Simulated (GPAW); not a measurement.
# The band structure of CaS

Oldhamite (CaS), cubic, space group Fm3̄m (No. 225); a = 5.686 Å. The bands below were computed with PBE in GPAW (8 × 8 × 8 k-points). Zero is the top of the valence band.

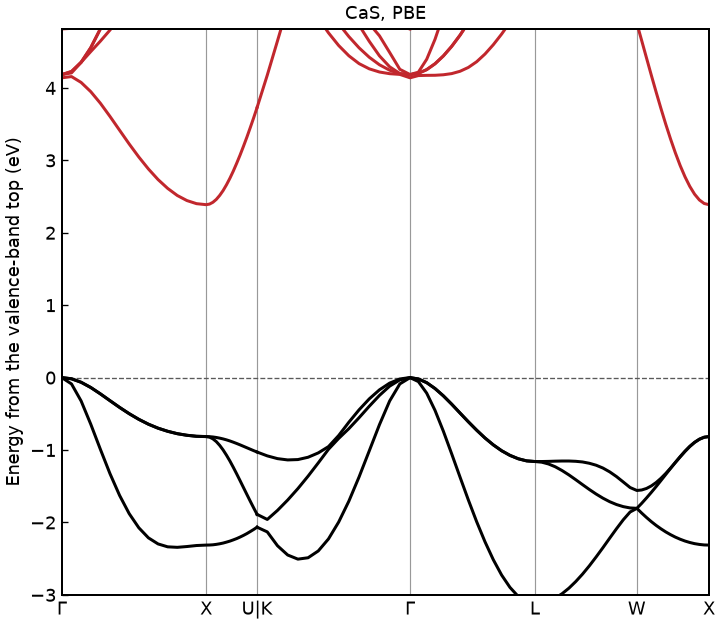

On the lines shown, the highest filled state is at Γ, the lowest empty one at X. The gap between them is 2.39 eV and indirect; the smallest vertical gap is 3.20 eV, at X. Gaps from PBE tend to fall short of measured ones, often by a third or more.

| point | highest filled (eV) | lowest empty (eV) | difference (eV) |
| --- | --- | --- | --- |
| Γ | 0.00 | 4.14 | 4.14 |
| X | −0.81 | 2.39 | 3.20 |
| U | −1.03 | 3.73 | 4.76 |
| K | −1.03 | 3.73 | 4.76 |
| L | −1.16 | 5.29 | 6.45 |
| W | −1.56 | 4.89 | 6.45 |

Some of these levels lie outside the frame of the plot.

Cost of the run (GPAW, SCF and bands, PBE, LCAO, CaS, 2 atoms, k-mesh 8×8×8, dense mesh 12×12×12): 49 s of wall time on 4 MPI ranks of Intel Xeon Platinum 8375C at 2.90GHz (Ice Lake), shared host.
